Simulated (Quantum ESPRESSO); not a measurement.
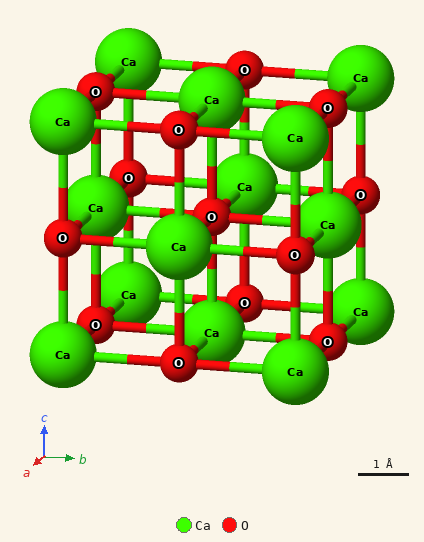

*The input geometry (ball-and-stick view of the cell 4 times as large as that of the calculation, set on its symmetry axes, seen slightly off an axis). An atom can appear more than once, as a periodic image.*

## CaO: single-point calculation

The run: single-point calculation of CaO (2 atoms in the cell). Method and program: Kohn-Sham DFT of a periodic cell, r2SCAN, SG15 PBE 1.2, no spin polarisation (Quantum ESPRESSO 7.5).

The structure derives from a Materials Project entry. The volume is scaled by 1.04.

## Input
```
&CONTROL
  calculation = 'scf'
  prefix = 'pwscf'
  outdir = './tmp'
  pseudo_dir = './pseudo'
  tstress = .true.
  disk_io = 'nowf'
/
&SYSTEM
  ibrav = 0
  nat = 2
  ntyp = 2
  ecutwfc = 88
  nbnd = 14
  input_dft = 'r2scan'
  occupations = 'smearing'
  smearing = 'fd'
  degauss = 0.00367493
  nosym = .true.
  nr1 = 40
  nr2 = 40
  nr3 = 40
/
&ELECTRONS
  conv_thr = 1d-08
  electron_maxstep = 120
  mixing_beta = 0.5
/
ATOMIC_SPECIES
Ca    40.0780 Ca_ONCV_PBE-1.2.upf
O     15.9990 O_ONCV_PBE-1.2.upf
CELL_PARAMETERS angstrom
   0.0000000000    2.4351850560    2.4351850560
   2.4351850560    0.0000000000    2.4351850560
   2.4351850560    2.4351850560    0.0000000000
ATOMIC_POSITIONS crystal
Ca     0.0000000000    0.0000000000    0.0000000000
O      0.5000000000    0.5000000000    0.5000000000
K_POINTS automatic
8 8 8 0 0 0
```

Machine: 2 threads of Intel Xeon (Granite Rapids), 32 GiB of memory available, shared host.

Run as:
```bash
OMP_NUM_THREADS=1 mpirun -n 2 pw.x -nk 2 -in pw.in > pw.out
```

## Output
```
This program is part of the open-source Quantum ESPRESSO suite
     for quantum simulation of materials; please cite
         "P. Giannozzi et al., J. Phys.:Condens. Matter 21 395502 (2009);
         "P. Giannozzi et al., J. Phys.:Condens. Matter 29 465901 (2017);
         "P. Giannozzi et al., J. Chem. Phys. 152 154105 (2020);
          URL
     in publications or presentations arising from this work. More details at

     IMPORTANT: XC functional enforced from input :
     Exchange-correlation= R2SCAN
                           (   0   0   0   0   0 497 498)
     Any further DFT definition will be discarded
     Please, verify this is what you really want

     K-points division:     npool     =       2
     Subspace diagonalization in iterative solution of the eigenvalue problem:
     a serial algorithm will be used

     G-vector sticks info
     --------------------
     sticks:   dense  smooth     PW     G-vecs:    dense   smooth      PW
     Sum        1039    1039    313                21883    21883    3695

     Using Slab Decomposition

     bravais-lattice index     =            0
     lattice parameter (alat)  =       6.5080  a.u.
     unit-cell volume          =     194.9048 (a.u.)^3
     number of atoms/cell      =            2
     number of atomic types    =            2
     number of electrons       =        16.00
     number of Kohn-Sham states=           14
     kinetic-energy cutoff     =      88.0000  Ry
     charge density cutoff     =     352.0000  Ry
     scf convergence threshold =      1.0E-08
     mixing beta               =       0.5000
     number of iterations used =            8  plain     mixing
     Exchange-correlation= R2SCAN
                           (   0   0   0   0   0 497 498)

     celldm(1)=   6.507974  celldm(2)=   0.000000  celldm(3)=   0.000000
     celldm(4)=   0.000000  celldm(5)=   0.000000  celldm(6)=   0.000000

     crystal axes: (cart. coord. in units of alat)
               a(1) = (   0.000000   0.707107   0.707107 )
               a(2) = (   0.707107   0.000000   0.707107 )
               a(3) = (   0.707107   0.707107   0.000000 )

     reciprocal axes: (cart. coord. in units 2 pi/alat)
               b(1) = ( -0.707107  0.707107  0.707107 )
               b(2) = (  0.707107 -0.707107  0.707107 )
               b(3) = (  0.707107  0.707107 -0.707107 )

     PseudoPot. # 1 for Ca read from file:
     Ca_ONCV_PBE-1.2.upf
     Pseudo is Norm-conserving, Zval = 10.0
     Generated using ONCVPSP code by D. R. Hamann
     Using radial grid of  602 points,  6 beta functions with:
                l(1) =   0
                l(2) =   0
                l(3) =   1
                l(4) =   1
                l(5) =   2
                l(6) =   2

     PseudoPot. # 2 for O  read from file:
     O_ONCV_PBE-1.2.upf
     Pseudo is Norm-conserving, Zval =  6.0
     Generated using ONCVPSP code by D. R. Hamann
     Using radial grid of  602 points,  4 beta functions with:
                l(1) =   0
                l(2) =   0
                l(3) =   1
                l(4) =   1

     atomic species   valence    mass     pseudopotential
     Ca               10.00    40.07800     Ca( 1.00)
     O                 6.00    15.99900     O ( 1.00)

     No symmetry found

   Cartesian axes

     site n.     atom                  positions (alat units)
         1        Ca     tau(   1) = (   0.0000000   0.0000000   0.0000000  )
         2        O      tau(   2) = (   0.7071068   0.7071068   0.7071068  )

     number of k points=   260  Fermi-Dirac smearing, width (Ry)=  0.0037

     Number of k-points >= 100: set verbosity='high' to print them.

     Dense  grid:    21883 G-vectors     FFT dimensions: (  40,  40,  40)

     WARNING: libxc functional with ID  497 depends
      on external parameters: check the user_guide of
      QE if you need to modify them or to check their
      default values.

     WARNING: libxc functional with ID  498 depends
      on external parameters: check the user_guide of
      QE if you need to modify them or to check their
      default values.

     Initial potential from superposition of free atoms

     starting charge      15.7951, renormalised to      16.0000
     Starting wfcs are random

     Self-consistent Calculation

     iteration #  1     ecut=    88.00 Ry     beta= 0.50
     Davidson diagonalization with overlap
     ethr =  1.00E-02,  avg # of iterations = 10.3

     total energy              =    -105.96008185 Ry
     estimated scf accuracy    <      17.30625946 Ry

     iteration #  2     ecut=    88.00 Ry     beta= 0.50
     Davidson diagonalization with overlap
     ethr =  1.00E-02,  avg # of iterations =  1.0

     total energy              =    -106.02599610 Ry
     estimated scf accuracy    <       2.50077022 Ry

     iteration #  3     ecut=    88.00 Ry     beta= 0.50
     Davidson diagonalization with overlap
     ethr =  1.00E-02,  avg # of iterations =  1.0

     total energy              =    -106.05635724 Ry
     estimated scf accuracy    <       1.49863818 Ry

     iteration #  4     ecut=    88.00 Ry     beta= 0.50
     Davidson diagonalization with overlap
     ethr =  9.37E-03,  avg # of iterations =  1.0

     total energy              =    -106.07600429 Ry
     estimated scf accuracy    <       0.00194174 Ry

     iteration #  5     ecut=    88.00 Ry     beta= 0.50
     Davidson diagonalization with overlap
     ethr =  1.21E-05,  avg # of iterations =  4.4

     total energy              =    -106.07628375 Ry
     estimated scf accuracy    <       0.00027250 Ry

     iteration #  6     ecut=    88.00 Ry     beta= 0.50
     Davidson diagonalization with overlap
     ethr =  1.70E-06,  avg # of iterations =  1.5

     total energy              =    -106.07628503 Ry
     estimated scf accuracy    <       0.00013620 Ry

     iteration #  7     ecut=    88.00 Ry     beta= 0.50
     Davidson diagonalization with overlap
     ethr =  8.51E-07,  avg # of iterations =  1.0

     total energy              =    -106.07628606 Ry
     estimated scf accuracy    <       0.00000114 Ry

     iteration #  8     ecut=    88.00 Ry     beta= 0.50
     Davidson diagonalization with overlap
     ethr =  7.12E-09,  avg # of iterations =  1.8

     total energy              =    -106.07628615 Ry
     estimated scf accuracy    <       0.00000012 Ry

     iteration #  9     ecut=    88.00 Ry     beta= 0.50
     Davidson diagonalization with overlap
     ethr =  7.36E-10,  avg # of iterations =  1.2

     End of self-consistent calculation

     Number of k-points >= 100: set verbosity='high' to print the bands.

     the Fermi energy is     8.2208 ev

!    total energy              =    -106.07628615 Ry
     estimated scf accuracy    <          2.2E-09 Ry
     smearing contrib. (-TS)   =      -0.00000000 Ry
     internal energy E=F+TS    =    -106.07628615 Ry

     The total energy is F=E-TS. E is the sum of the following terms:
     one-electron contribution =     -27.97612812 Ry
     hartree contribution      =      21.40717742 Ry
     xc contribution           =     -17.54986133 Ry
     ewald contribution        =     -81.95747412 Ry

     convergence has been achieved in   9 iterations

     Computing stress (Cartesian axis) and pressure

          total   stress  (Ry/bohr**3)                   (kbar)     P=      -49.47
  -0.00033629   0.00000000   0.00000000          -49.47        0.00        0.00
   0.00000000  -0.00033629   0.00000000            0.00      -49.47        0.00
   0.00000000   0.00000000  -0.00033629            0.00        0.00      -49.47

=------------------------------------------------------------------------------=
   JOB DONE.
=------------------------------------------------------------------------------=
```

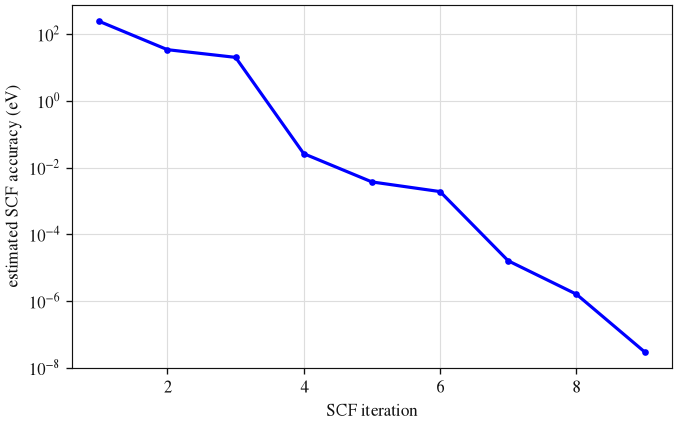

*Convergence of the self-consistent field: estimated SCF accuracy against the iteration.*

The field takes 9 iterations in all.

## Results in brief

| quantity | value |
| --- | --- |
| outcome | converged |
| space group (tolerance 0.01 Å) | Fm-3m (225) |
| electrons treated | 16 |
| free energy | −1443.2414 eV |
| Fermi energy | 8.221 eV |
| gap on the k-point mesh | 4.27 eV |
| pressure | −4.95 GPa |
| wall time | 1.9 min (CPU time 3.8 min) |
| peak memory | 0.3 GiB |

## Remarks

Further notes kept with the run: potentials made for another functional. Points of doubt noted for this run: potentials made for another functional.
